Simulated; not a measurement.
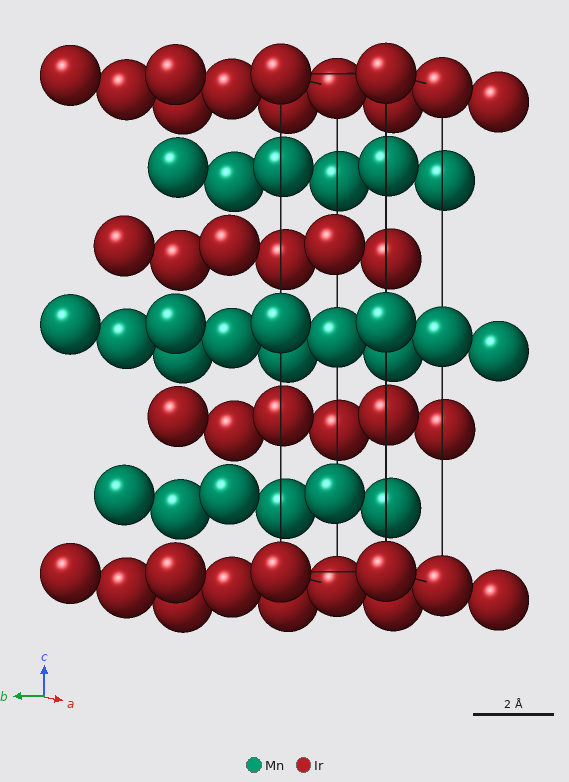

Figure 1. The input geometry (spheres-only view of the cell 3 times as large as that of the calculation, set on its symmetry axes, repeated 2 × 3 × 1, seen at an oblique angle).

Run report: MnIr, single-point calculation

System: MnIr (R-3m, 2 atoms in the cell).
Method: DFT, LDA, plane waves, PAW, spin-polarised.

The structure derives from a Materials Project entry.

### The program's output
```
basis.fft_grid_basis auto: the FFT boxes are laid along the combinations [[1, 0, -1], [0, 1, -1], [0, 0, 1]] of the cell's own vectors, 2.663, 2.663 and 4.525 Å long. The dense box has 18×18×32 points. Along the cell's own vectors, as sized, it would have 32×32×32, 3.16 times as many. Of the 12 symmetry operations that the crystal satisfies within crystal.symmetry.tolerance (time reversal apart; of a slab, those that keep its plane) the dense box along the cell's own vectors carries 12, and the one as laid loses 8 of those. basis.fft_grid_basis: typed keeps the cell's own vectors: state it where this run's energies or levels are differenced outside the engine with another run's, or held beside a run that keeps those vectors.
Engine: dft, x86_64-unknown-linux-gnu
Pseudopotentials: kind: paw
Pseudopotential: Mn, paw, valence charge 15, recommended cutoff 420 eV (normal), Mn.paw
Pseudopotential: Ir, paw, valence charge 17, recommended cutoff 420 eV (normal), Ir.paw
Functional definition: SPW92
  exchange = slater_x
  correlation = pw_c
Crystal: 2 atoms, lattice volume = 26.131 Å³
Basis set: ecut = 420 eV, 525 PW (Γ), FFT grids on a1−a3, a2−a3, a3
Bands: 21, of which v1, the nominal top of the filled ones, is band 16 counted from 1 (15 counted from 0)
Symmetry: 12 space group operations
Space group: R-3m (ITA 166), of the structure as read, at distance tolerance 3.0e-5 Å
Magnetic group: BNS 166.97 (UNI 1327), of the structure as read, at distance tolerance 3.0e-5 Å
k-points: 580 of 5832
Non-local potential: Mn, projectors of the file, l = 0: 3, l = 1: 2, l = 2: 3, l = 3: 1
Non-local potential: Ir, projectors of the file, l = 0: 3, l = 1: 2, l = 2: 2, l = 3: 1
PAW form: soft (Blöchl's): semilocal exchange-correlation on the pseudo side does not see the compensation charge
PAW frozen core: Mn, regenerated for the run's functional, and the local potential with it (the file was generated under x = pbe(κ = 0.804, μ = 0.2195149727645171), c = pbe(β = 0.06672455060314922))
PAW frozen core: Ir, regenerated for the run's functional, and the local potential with it (the file was generated under x = pbe(κ = 0.804, μ = 0.2195149727645171), c = pbe(β = 0.06672455060314922))
PAW one-centre angular grid: Mn, 590 points (default); XC on 64 Gauss nodes
PAW one-centre angular grid: Ir, 590 points (default); XC on 64 Gauss nodes
Initial density: superposition of atomic densities (chi_scale 0.1, normalization cell)
Starting moments: Σ|m| = 1.61 μB on 1 of 2 sites
Initial wavefunctions: pseudopotential atomic-orbital guess
Functional: x = slater, c = lda
SCF iter   1: F=—  HF=-15505.616140 eV  |F-HF|=—  |Δ(HF+E_count)|=         —  Δρ=1.24e-1 (↑1.24e-1 ↓3.70e-2)  dr2=2.57e0  dr2_m=1.21e0  M=0.504 μB ∫|m|=0.558 μB  β_m=0.30  ethr=3.10e-3  ⟨swp⟩=4.1  Hψ=89483  notcnv=0
Mixer restart at iter 1: flushing history
preconditioner: auto → none  [metal: Δε(μ)=0.001 eV  Ē_g=7.029 eV  σ=0.100 eV  W_gap=0.00  n_scr=8 (ndim 8)  ℏωp=29.1 eV  f_vac=0.000  D(μ)=2.38/eV (n_scr^D=28)  sad-step TF]
SCF iter   2: F=—  HF=-15504.234406 eV  |F-HF|=—  |Δ(HF+E_count)|=    1.38e0  Δρ=3.74e-2 (↑3.74e-2 ↓2.83e-2)  dr2=6.50e-1  dr2_m=1.43e-1  M=0.832 μB ∫|m|=0.916 μB  β_m=0.36  ethr=3.10e-3  ⟨swp⟩=2.1  Hψ=44589  notcnv=0
SCF iter   3: F=—  HF=-15504.597687 eV  |F-HF|=—  |Δ(HF+E_count)|=   3.63e-1  Δρ=2.40e-2 (↑2.40e-2 ↓1.34e-2)  dr2=5.81e-1  dr2_m=1.84e-2  M=0.935 μB ∫|m|=1.004 μB  β_m=0.29  ethr=2.03e-3  ⟨swp⟩=2.7  Hψ=40433  notcnv=0
SCF iter   4: F=—  HF=-15504.425365 eV  |F-HF|=—  |Δ(HF+E_count)|=   1.72e-1  Δρ=1.33e-2 (↑1.33e-2 ↓7.95e-3)  dr2=8.09e-2  dr2_m=7.61e-3  M=1.022 μB ∫|m|=1.117 μB  β_m=0.42  ethr=1.82e-3  ⟨swp⟩=2.0  Hψ=37570  notcnv=0
SCF iter   5: F=—  HF=-15504.627462 eV  |F-HF|=—  |Δ(HF+E_count)|=   2.02e-1  Δρ=6.68e-3 (↑6.68e-3 ↓6.20e-3)  dr2=5.35e-2  dr2_m=9.07e-4  M=1.001 μB ∫|m|=1.100 μB  β_m=0.71  ethr=2.53e-4  ⟨swp⟩=2.5  Hψ=38673  notcnv=0
SCF iter   6: F=—  HF=-15504.713914 eV  |F-HF|=—  |Δ(HF+E_count)|=   8.65e-2  Δρ=5.47e-3 (↑5.47e-3 ↓2.67e-3)  dr2=4.07e-3  dr2_m=3.26e-3  M=0.920 μB ∫|m|=1.014 μB  β_m=0.71  ethr=1.67e-4  ⟨swp⟩=2.1  Hψ=43155  notcnv=0
SCF iter   7: F=—  HF=-15504.713249 eV  |F-HF|=—  |Δ(HF+E_count)|=   6.65e-4  Δρ=1.01e-3 (↑7.36e-4 ↓1.01e-3)  dr2=3.67e-4  dr2_m=1.60e-4  M=0.928 μB ∫|m|=1.022 μB  β_m=0.73  ethr=1.27e-5  ⟨swp⟩=2.1  Hψ=35648  notcnv=0
SCF iter   8: F=—  HF=-15504.713303 eV  |F-HF|=—  |Δ(HF+E_count)|=   5.40e-5  Δρ=6.25e-4 (↑6.25e-4 ↓2.40e-4)  dr2=5.85e-5  dr2_m=4.27e-5  M=0.922 μB ∫|m|=1.015 μB  β_m=0.83  ethr=1.15e-6  ⟨swp⟩=2.1  Hψ=31811  notcnv=0
SCF iter   9: F=—  HF=-15504.713298 eV  |F-HF|=—  |Δ(HF+E_count)|=   5.47e-6  Δρ=3.73e-4 (↑3.73e-4 ↓6.99e-5)  dr2=4.28e-5  dr2_m=8.79e-6  M=0.919 μB ∫|m|=1.011 μB  β_m=0.80  ethr=1.83e-7  ⟨swp⟩=1.3  Hψ=24723  notcnv=0
SCF iter  10: F=—  HF=-15504.713300 eV  |F-HF|=—  |Δ(HF+E_count)|=   1.99e-6  Δρ=1.01e-4 (↑1.01e-4 ↓2.53e-5)  dr2=5.21e-6  dr2_m=4.28e-7  M=0.919 μB ∫|m|=1.011 μB  β_m=0.89  ethr=1.34e-7  ⟨swp⟩=1.5  Hψ=25465  notcnv=0
SCF iter  11: F=—  HF=-15504.713301 eV  |F-HF|=—  |Δ(HF+E_count)|=   1.09e-6  Δρ=2.67e-5 (↑2.67e-5 ↓2.36e-5)  dr2=3.94e-8  dr2_m=1.47e-7  M=0.919 μB ∫|m|=1.011 μB  β_m=0.80  ethr=1.63e-8  ⟨swp⟩=2.0  Hψ=28222  notcnv=0
SCF iter  12: F=—  HF=-15504.713301 eV  |F-HF|=—  |Δ(HF+E_count)|=   6.66e-9  Δρ=2.75e-5 (↑2.75e-5 ↓6.52e-6)  dr2=1.72e-7  dr2_m=6.30e-8  M=0.919 μB ∫|m|=1.011 μB  β_m=0.80  ethr=1.23e-10  ⟨swp⟩=2.1  Hψ=37161  notcnv=0
SCF iter  13: F=—  HF=-15504.713301 eV  |F-HF|=—  |Δ(HF+E_count)|=  4.82e-10  Δρ=6.00e-6 (↑6.00e-6 ↓4.00e-6)  dr2=3.98e-9  dr2_m=5.71e-9  M=0.919 μB ∫|m|=1.011 μB  β_m=0.75  ethr=1.23e-10  ⟨swp⟩=2.2  Hψ=39138  notcnv=0
SCF iter  14: F=-15504.713301 eV  HF=-15504.713301 eV  |F-HF|=2.03e-9  |Δ(HF+E_count)|=   2.26e-9  Δρ=1.40e-6 (↑1.40e-6 ↓8.33e-7)  dr2=2.13e-9  dr2_m=2.11e-11  M=0.919 μB ∫|m|=1.011 μB  ethr=1.24e-11  ⟨swp⟩=1.6  Hψ=60799  notcnv=0
SCF 1 converged in 14 iterations: F = -15504.713301 eV  dr2 = 2.13e-9
  greatest PAW one-centre occupation: 1.000 electrons in one spin orbital (limit 2), on the Mn atom at site 0 (counted from 0), in its partial waves of l = 1
```

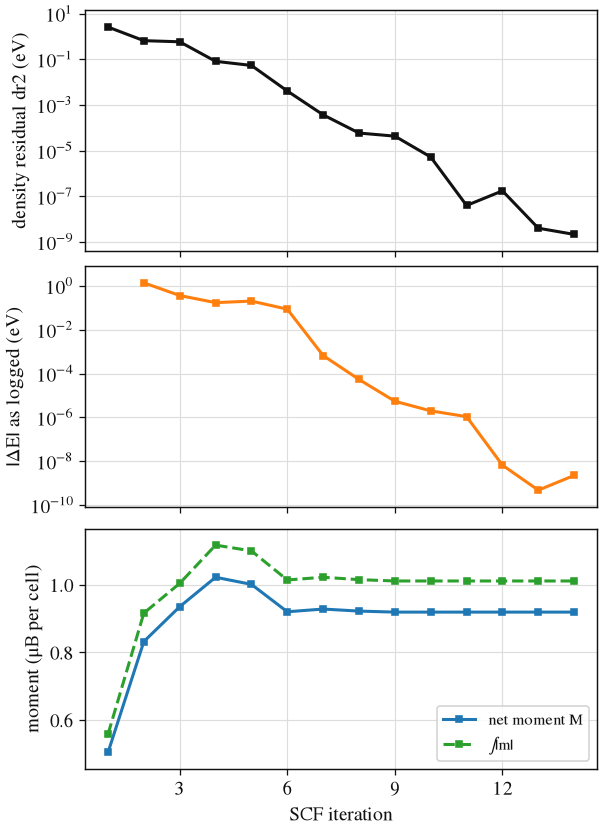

Figure 2. Convergence of the self-consistent field: density residual dr2, size of the energy change and magnetic moment against the SCF iteration. The residual comes down, with one marked jump up, by a factor of about 4, at step 12. The net moment goes from 0.5 to 0.9 μB per cell.

```
SCF converged after 14 iterations
Magnetization: 0.9191 μB (16.4595 up, 15.5405 down)
Absolute magnetization: 1.0119 μB (∫|ρ↑−ρ↓|, with the PAW one-centre terms)
Spin contamination: 0.0398 ħ² per cell (⟨S²⟩ above its minimum at these occupations)
Per-site moments (μB) at R_I (Å): [(0.9305486905365388, 1.0828068743399712), (-0.030587334017120604, 1.0828068743399712)]
Free energy (F): -15504.713301 eV
Harris-Foulkes:  -15504.713301 eV  (|F-HF|=2.03e-9)
Internal energy: -15504.627023 eV  (E = F + TS)
E sigma→0 (E₀):  -15504.670162 eV
Entropy (-TS):   -0.086277 eV (-43.139 meV/atom)
Fermi energy:    21.761796 eV
--- Per-component energies (eV) ---
  E_band       = -280.782566
  E_kinetic    = 928.836249
  E_local      = -2759.480830  (includes V_loc(G=0)·N_el)
  E_nonlocal   = 322.435788
  E_hartree    = 1103.603567
  E_xc         = -380.434244
  E_vxc        = -446.613880  (∫ρ·V_xc dr)
  E_paw        = -10193.117672  (= ΣΔE_a)
  E_vpaw       = -533.166163  (= ΣTr[D̂ρ^β])
  E_aug_tail   = 0.000023  (compensation charges beyond the density's cutoff)
  E_ewald      = -4527.265461
  E_core_change = 0.795555  (= ΣΔE_core)
  E_smearing   = -0.086277  (= −TS)
  E_closure    = -0.000000  (closes the sum)
  Σ components = -15504.713301   (vs F -15504.713301, Δ=0.00e0)
--- Forces (eV/Å), atoms counted from 1 ---
  atom   1  Mn     0.00000000     0.00000000    -0.00000000
  atom   2  Ir     0.00000000     0.00000000    -0.00000000
  max |Σ_I F_I| component: 1.01e-28 eV/Å
--- Stress (GPa, compression-positive) ---
      -19.818999       0.000000       0.000000
        0.000000     -19.818999      -0.000000
        0.000000      -0.000000     -19.277054
  P = ⅓ Tr σ = -19.6384 GPa (-196.384 kbar)
--- Band table (eV; the first three rows and the last of 1160) ---
  k-point 0 ↑: bands = ["-70.9716", "-57.2686", "-27.7894", "-27.4359", "-27.4359", "-26.3774", "-26.1644", "-26.1644", "11.8039", "15.2882", "18.1823", "18.1823", "19.7536", "19.7536", "19.8405", "21.3751", "21.3751", "21.7663", "22.8596", "22.8596", "29.7223"]
  k-point 1 ↑: bands = ["-70.9699", "-57.2673", "-27.7841", "-27.4587", "-27.4412", "-26.3787", "-26.1734", "-26.1666", "11.9350", "15.3769", "18.0964", "18.2828", "19.6134", "19.7792", "19.8748", "21.2803", "21.3239", "21.3907", "22.8214", "23.5076", "29.7211"]
  k-point 2 ↑: bands = ["-70.9649", "-57.2636", "-27.7686", "-27.5242", "-27.4567", "-26.3827", "-26.1991", "-26.1729", "12.3162", "15.6316", "17.8699", "18.5765", "19.1975", "19.8510", "19.9673", "20.7023", "21.1859", "21.4423", "22.7133", "24.5638", "29.7417"]
  k-point 579 ↓: bands = ["-70.9857", "-56.2755", "-27.7322", "-27.4465", "-27.4465", "-25.4831", "-25.2110", "-25.2110", "12.8842", "16.0470", "17.8818", "18.4191", "18.4191", "20.3351", "21.2854", "21.2854", "21.3122", "21.3122", "22.4234", "22.4234", "35.3492"]
```

This output came from the following input.

### Input file
```yaml
crystal:
  lattice:
    - [1.3314186701, 0.7686949275, 4.2553429165]
    - [-1.3314186701, 0.7686949275, 4.2553429165]
    - [0.0, -1.5373898551, 4.2553429165]
  atoms:
    - { symbol: Mn, position: [0.5, 0.5, 0.5], spin: 1.61 }
    - { symbol: Ir, position: [0.0, 0.0, 0.0] }
basis:
  ecutwfc: 420
  ecutrho_ratio: 4
kpoints:
  mp_grid: { grid: [18, 18, 18] }
hamiltonian:
  xc: lda
scf:
  occupations: { method: fermi_dirac, width: 0.1 }
output:
  forces: true
  eigenvalues: true
  stress: true
magnetization:
  spin_polarized: true
accuracy: low
```

Launched with:
```bash
dft run input.yaml --threads 1 --pin off --max-ram 2560MiB --backend cpu --events-out ev --progress --plain --runs-dir out
```

### Key numbers

```csv
quantity,value
outcome,converged
space group (tolerance 0.01 Å),R-3m (166)
electrons treated,32
free energy,−15504.7133 eV
Fermi energy,21.762 eV
gap on the k-point mesh,none (metallic)
net moment of the cell,0.92 μB
integrated absolute moment,1.01 μB
pressure,−19.64 GPa
largest force (length of the vector),under 0.001 eV/Å
hardware,"1 thread of Intel Xeon @ 2.50GHz (Skylake/Cascade Lake), 32 GiB of memory available, shared host"
wall time,54 s
peak memory,0.77 GiB
```

### Remarks

Settings chosen away from the usual ones: scf.occupations.method set to fermi_dirac (from gaussian); basis.ecutrho_ratio set to 4; accuracy set to low. These settings are looser than, or depart from, a standard set-up, so the numbers are not reference values for this system. The input asks for low accuracy. Spin–orbit coupling is left out, which matters for Ir.
